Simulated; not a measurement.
# The band structure of Rb₂PdC₂

Rb₂PdC₂ (space group P3̄m1, No. 164); a = 5.358 Å and c = 5.289 Å. The plot shows bands taken from an LDA calculation by the program (a plane-wave cutoff of 420 eV and 6 × 6 × 4 k-points). Dots are the computed points. Zero is the top of the valence band.

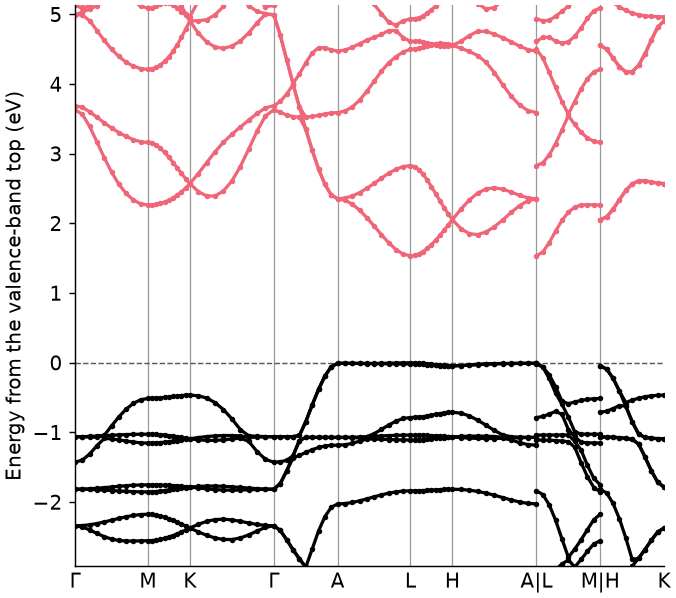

Both band edges lie at L on this path. The gap is 1.54 eV and direct on this path, to within 0.01 eV. LDA as a rule gives too small a gap, so the measured one is probably larger. Spin–orbit coupling isn't included.

| point | highest filled (eV) | lowest empty (eV) | difference (eV) |
| --- | --- | --- | --- |
| Γ | −1.06 | 3.63 | 4.69 |
| M | −0.51 | 2.26 | 2.78 |
| K | −0.46 | 2.57 | 3.04 |
| A | −0.01 | 2.35 | 2.36 |
| L | 0.00 | 1.54 | 1.54 |
| H | −0.04 | 2.05 | 2.10 |

Run time: 17 s on 4 threads of Arm Neoverse V2, shared host (SCF and bands, LDA, Rb2PdC2, 5 atoms, k-mesh 6×6×4, cutoff 420 eV).
